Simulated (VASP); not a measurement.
# GaSb: geometry relaxation (part 1 of 2)

The run: geometry relaxation of GaSb (2 atoms in the cell). Method and program: Kohn-Sham DFT of a periodic cell, PBE, VASP PAW PBE potentials, recommended, no spin polarisation (VASP 6.6.1).

The structure derives from an entry of the Crystallography Open Database.

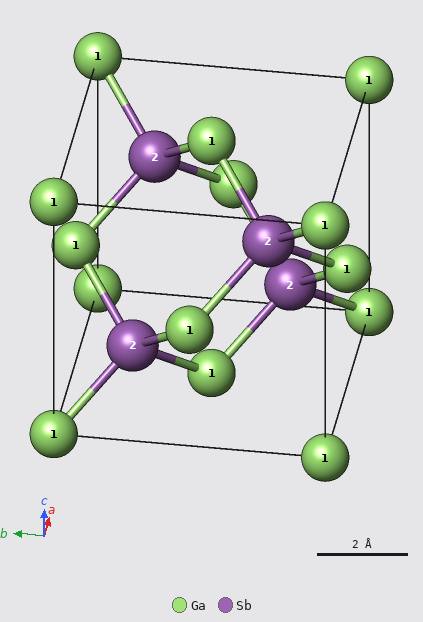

Figure 1. The input geometry (ball-and-stick view of the cell 4 times as large as that of the calculation, set on its symmetry axes, seen at an oblique angle; atoms are numbered from 1 in the order of the input). An atom can appear more than once, as a periodic image.

INCAR
```
  ALGO = Normal
  EDIFF = 1E-7
  EDIFFG = -0.002
  ENCUT = 250
  GGA = PE
  IBRION = 2
  ISIF = 3
  ISMEAR = 0
  LASPH = T
  LCHARG = F
  LREAL = F
  LWAVE = F
  NELM = 80
  NSW = 80
  PREC = Accurate
  SIGMA = 0.02
```

KPOINTS
```
k-points
0
Gamma
  10 10 10
```

POSCAR
```
GaSb
1.0
    0.0000000000      3.0590000000      3.0590000000
    3.0590000000      0.0000000000      3.0590000000
    3.0590000000      3.0590000000      0.0000000000
Ga Sb
1 1
Direct
    0.0000000000      0.0000000000      0.0000000000
    0.2500000000      0.2500000000      0.2500000000
```

Launched with:
```bash
cat potpaw_PBE.64/Ga_d/POTCAR potpaw_PBE.64/Sb/POTCAR > POTCAR
mpirun -np 1 vasp_std > vasp.out
```

OSZICAR
```
N       E                     dE             d eps       ncg     rms          rms(c)
DAV:   1     0.571612269032E+02    0.57161E+02   -0.64889E+03  1230   0.113E+03
DAV:   2    -0.389205466030E+01   -0.61053E+02   -0.59568E+02  1422   0.223E+02
DAV:   3    -0.734570150669E+01   -0.34536E+01   -0.34308E+01  1512   0.526E+01
DAV:   4    -0.739111531504E+01   -0.45414E-01   -0.45409E-01  1366   0.676E+00
DAV:   5    -0.739226385211E+01   -0.11485E-02   -0.11485E-02  1563   0.923E-01    0.321E+00
DAV:   6    -0.734408998362E+01    0.48174E-01   -0.84993E-02  1591   0.506E+00    0.193E+00
DAV:   7    -0.733137424278E+01    0.12716E-01   -0.46080E-02  1452   0.206E+00    0.377E-01
DAV:   8    -0.733221312491E+01   -0.83888E-03   -0.56167E-03  1490   0.102E+00    0.798E-02
DAV:   9    -0.733269330464E+01   -0.48018E-03   -0.68573E-04  1332   0.233E-01    0.353E-02
DAV:  10    -0.733274733089E+01   -0.54026E-04   -0.68976E-05  1452   0.537E-02    0.133E-02
DAV:  11    -0.733275963732E+01   -0.12306E-04   -0.19141E-05  1302   0.304E-02    0.479E-03
DAV:  12    -0.733276098528E+01   -0.13480E-05   -0.20733E-06  1440   0.872E-03    0.284E-03
DAV:  13    -0.733276054800E+01    0.43728E-06   -0.20312E-07  1189   0.509E-03    0.277E-04
DAV:  14    -0.733276056690E+01   -0.18898E-07   -0.16124E-08   751   0.136E-03
   1 F= -.73327606E+01 E0= -.73327513E+01  d E =-.733276E+01
       N       E                     dE             d eps       ncg     rms          rms(c)
DAV:   1    -0.733610789602E+01   -0.33473E-02   -0.46010E-02  1572   0.365E+00    0.329E-01
DAV:   2    -0.733350489192E+01    0.26030E-02   -0.49472E-03  1497   0.134E+00    0.153E-01
DAV:   3    -0.733284807734E+01    0.65681E-03   -0.82738E-04  1597   0.480E-01    0.335E-02
DAV:   4    -0.733278265716E+01    0.65420E-04   -0.76875E-05  1377   0.124E-01    0.114E-02
DAV:   5    -0.733277740634E+01    0.52508E-05   -0.48292E-06  1377   0.293E-02    0.278E-03
DAV:   6    -0.733277730562E+01    0.10072E-06   -0.62279E-07  1407   0.132E-02    0.915E-04
DAV:   7    -0.733277727584E+01    0.29781E-07   -0.71735E-08   731   0.301E-03
   2 F= -.73327773E+01 E0= -.73327761E+01  d E =-.167089E-04
       N       E                     dE             d eps       ncg     rms          rms(c)
DAV:   1    -0.733359379700E+01   -0.81649E-03   -0.10397E-02  1577   0.175E+00    0.156E-01
DAV:   2    -0.733300736206E+01    0.58643E-03   -0.10875E-03  1492   0.618E-01    0.725E-02
DAV:   3    -0.733285875482E+01    0.14861E-03   -0.19179E-04  1602   0.232E-01    0.156E-02
DAV:   4    -0.733284372525E+01    0.15030E-04   -0.17459E-05  1382   0.602E-02    0.537E-03
DAV:   5    -0.733284235029E+01    0.13750E-05   -0.10724E-06  1377   0.138E-02    0.138E-03
DAV:   6    -0.733284231809E+01    0.32197E-07   -0.15994E-07   672   0.694E-03
   3 F= -.73328423E+01 E0= -.73328386E+01  d E =-.817512E-04
```

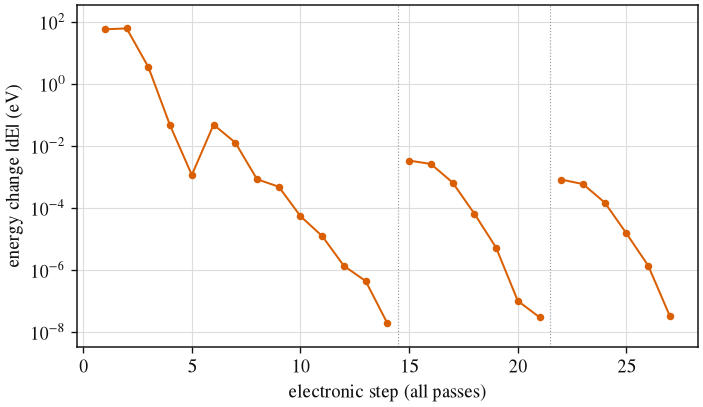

Figure 2. Convergence of the self-consistent field: energy change |dE| against the electronic step. Each stretch between dotted lines is the SCF of one geometry step of a relaxation. The 3 ionic steps take 6 to 14 electronic steps each. The density is held fixed in the first few steps, and dE rises again when its update begins.

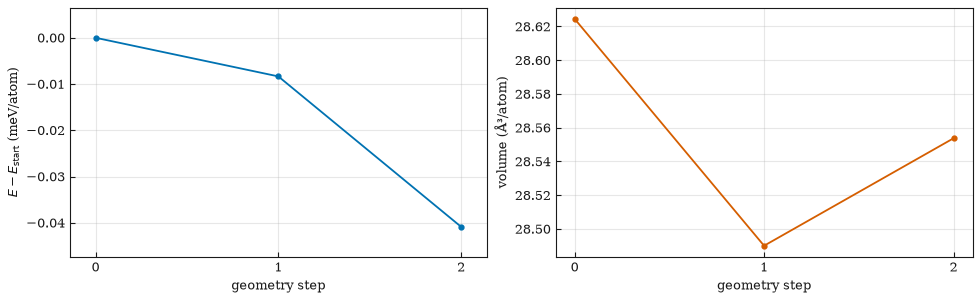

Figure 3. Progress of the relaxation, step by step (steps are counted from 0). The atoms keep their places relative to the cell (all moves are under 0.005 Å). The energy falls by next to nothing (0.0 meV per atom) in 2 geometry steps. All forces vanish by symmetry, so only the cell relaxes.

Parts of OUTCAR
```
EDIFF = 1E-7
   EDIFFG = -0.002
   ENCUT = 250
   GGA = PE
   IBRION = 2
   ISIF = 3
   ISMEAR = 0
   LASPH = T
   LREAL = F
   NELM = 80
   NSW = 80
   PREC = Accurate

 ion  position               nearest neighbor table
   1  0.000  0.000  0.000-   2 2.65   2 2.65   2 2.65   2 2.65
   2  0.250  0.250  0.250-   1 2.65   1 2.65   1 2.65   1 2.65

  LATTYP: Found a face centered cubic cell.
 ALAT       =     6.1180000000

  Lattice vectors:

 A1 = (   0.0000000000,   3.0590000000,   3.0590000000)
 A2 = (   3.0590000000,   0.0000000000,   3.0590000000)
 A3 = (   3.0590000000,   3.0590000000,   0.0000000000)

Analysis of symmetry for initial positions (statically):
=====================================================================
 Subroutine PRICEL returns:
 Original cell was already a primitive cell.

 Routine SETGRP: Setting up the symmetry group for a
 face centered cubic supercell.

 Subroutine GETGRP returns: Found 24 space group operations
 (whereof 24 operations were pure point group operations)
 out of a pool of 48 trial point group operations.

The static configuration has the point symmetry T_d .

Analysis of symmetry for dynamics (positions and initial velocities):
=====================================================================
 Subroutine PRICEL returns:
 Original cell was already a primitive cell.

 Routine SETGRP: Setting up the symmetry group for a
 face centered cubic supercell.

 Subroutine GETGRP returns: Found 24 space group operations
 (whereof 24 operations were pure point group operations)
 out of a pool of 48 trial point group operations.

The dynamic configuration has the point symmetry T_d .

 Subroutine INISYM returns: Found 24 space group operations
 (whereof 24 operations are pure point group operations),
 and found     1 'primitive' translations

----------------------------------------------------------------------------------------

                                     Primitive cell

  volume of cell :      57.2491

  direct lattice vectors                    reciprocal lattice vectors
     0.000000000  3.059000000  3.059000000    -0.163452109  0.163452109  0.163452109
     3.059000000  0.000000000  3.059000000     0.163452109 -0.163452109  0.163452109
     3.059000000  3.059000000  0.000000000     0.163452109  0.163452109 -0.163452109

  length of vectors
     4.326079287  4.326079287  4.326079287     0.283107357  0.283107357  0.283107357

  position of ions in fractional coordinates (direct lattice)
     0.000000000  0.000000000  0.000000000
     0.250000000  0.250000000  0.250000000

  ion indices of the primitive-cell ions
   primitive index   ion index
                 1           1
                 2           2

----------------------------------------------------------------------------------------

 KPOINTS: k-points

Automatic generation of k-mesh.
 Grid dimensions read from file:
 generate k-points for:   10   10   10

 Generating k-lattice:

  Cartesian coordinates                     Fractional coordinates (reciprocal lattice)
    -0.016345211  0.016345211  0.016345211     0.100000000  0.000000000  0.000000000
     0.016345211 -0.016345211  0.016345211     0.000000000  0.100000000  0.000000000
     0.016345211  0.016345211 -0.016345211     0.000000000  0.000000000  0.100000000

  Length of vectors
     0.028310736  0.028310736  0.028310736

  Shift w.r.t. Gamma in fractional coordinates (k-lattice)
     0.000000000  0.000000000  0.000000000

 Subroutine IBZKPT returns following result:
 ===========================================

 Found     47 irreducible k-points:

 Following reciprocal coordinates:
            Coordinates               Weight
  0.000000  0.000000  0.000000      1.000000
  0.100000  0.000000  0.000000      8.000000
  0.200000  0.000000  0.000000      8.000000
  0.300000  0.000000  0.000000      8.000000
  0.400000  0.000000  0.000000      8.000000
  0.500000  0.000000  0.000000      4.000000
  0.100000  0.100000  0.000000      6.000000
  0.200000  0.100000  0.000000     24.000000
  0.300000  0.100000  0.000000     24.000000
  0.400000  0.100000  0.000000     24.000000
  0.500000  0.100000  0.000000     24.000000
 -0.400000  0.100000  0.000000     24.000000
 -0.300000  0.100000  0.000000     24.000000
 -0.200000  0.100000  0.000000     24.000000
 -0.100000  0.100000  0.000000     12.000000
  0.200000  0.200000  0.000000      6.000000
  0.300000  0.200000  0.000000     24.000000
  0.400000  0.200000  0.000000     24.000000
  0.500000  0.200000  0.000000     24.000000
 -0.400000  0.200000  0.000000     24.000000
 -0.300000  0.200000  0.000000     24.000000
 -0.200000  0.200000  0.000000     12.000000
  0.300000  0.300000  0.000000      6.000000
  0.400000  0.300000  0.000000     24.000000
 [... further k-points ...]
   k-points           NKPTS =     47   k-points in BZ     NKDIM =     47   number of bands    NBANDS=     13
   number of dos      NEDOS =    301   number of ions     NIONS =      2
   total plane-waves  NPLWV =  13824
   dimension x,y,z NGX =    24 NGY =   24 NGZ =   24
   dimension x,y,z NGXF=    48 NGYF=   48 NGZF=   48
   ions per type =               1   1
   NGX,Y,Z   is equivalent  to a cutoff of   9.22,  9.22,  9.22 a.u.
   NGXF,Y,Z  is equivalent  to a cutoff of  18.45, 18.45, 18.45 a.u.
 SYSTEM =  unknown system
   PREC   = accura    normal or accurate (medium, high low for compatibility)
   ISTART =      0    job   : 0-new  1-cont  2-samecut
   ICHARG =      2    charge: 1-file 2-atom 10-const
   ISPIN  =      1    spin polarized calculation?
   LNONCOLLINEAR =      F non collinear calculations
   LSORBIT =      F    spin-orbit coupling
   LASPH  =      T    aspherical Exc in radial PAW
   ENCUT  =  250.0 eV  18.37 Ry    4.29 a.u.   5.58  5.58  5.58*2*pi/ulx,y,z
   NELM   =     80;   NELMIN=  2; NELMDL= -5     # of ELM steps
   EDIFF  = 0.1E-06   stopping-criterion for ELM
   LREAL  =      F    real-space projection
   EDIFFG = -.2E-02   stopping-criterion for IOM
   NSW    =     80    number of steps for IOM
   IBRION =      2    ionic relax: 0-MD 1-quasi-New 2-CG
   NFREE  =      1    steps in history (QN), initial steepest desc. (CG)
   ISIF   =      3    stress and relaxation
   ISYM   =      2    0-nonsym 1-usesym 2-fastsym
   POTIM  = 0.5000    time-step for ionic-motion
   TEBEG  =    0.0;   TEEND  =   0.0 temperature during run
   PSTRESS=    0.0 pullay stress
   NELECT =      18.0000    total number of electrons
   NUPDOWN=      -1.0000    fix difference up-down
   EMIN   =  10.00;   EMAX   =-10.00  energy-range for DOS
   EFERMI =   0.00;   METHOD = LEGACY
   ISMEAR =     0;   SIGMA  =   0.02  broadening in eV -4-tet -1-fermi 0-gaus
   EFERMI_NEDOS =   21; number of points for ismear=-14 and -15
   IALGO  =     38    algorithm
   IMIX   =      4    mixing-type and parameters
     AMIX     =   0.40;   BMIX     =  1.00
     AMIX_MAG =   1.60;   BMIX_MAG =  1.00
  volume/ion in A,a.u.               =      28.62       193.17
  Fermi-wavevector in a.u.,A,eV,Ry     =   1.113208  2.103657 16.860766  1.239231
  Thomas-Fermi vector in A             =   2.249790
   LORBIT       =      0    0 simple, 1 ext, 2 COOP (PROOUT), +10 PAW based schemes
   GGA     = PE    functional components
   LHFCALC =     F    Hartree Fock is set to
   AEXX    =    0.0000 exact exchange contribution
   IVDW    =     0    specifies the selected vdW correction
   LEPSILON=     F    determine dielectric tensor
   LRPA    =     F    only Hartree local field effects (RPA)
 conjugate gradient relaxation of ions
 non-spin polarized calculation
 Gauss-broadening in eV      SIGMA  =   0.02
  energy-cutoff  :      250.00
  volume of cell :       57.25
 maximum number of plane-waves:       532
 NGX is ok and might be reduce to    24
   NGX = 11   NGY = 11   NGZ = 11

--------------------------------------- Ionic step        1  -------------------------------------------
```

The PBE cell relaxation behind this (2 atoms in its input) needed 29 s (wall time) on one MPI rank of Intel Xeon Platinum 8259CL (Skylake/Cascade Lake). The host was shared with other jobs.
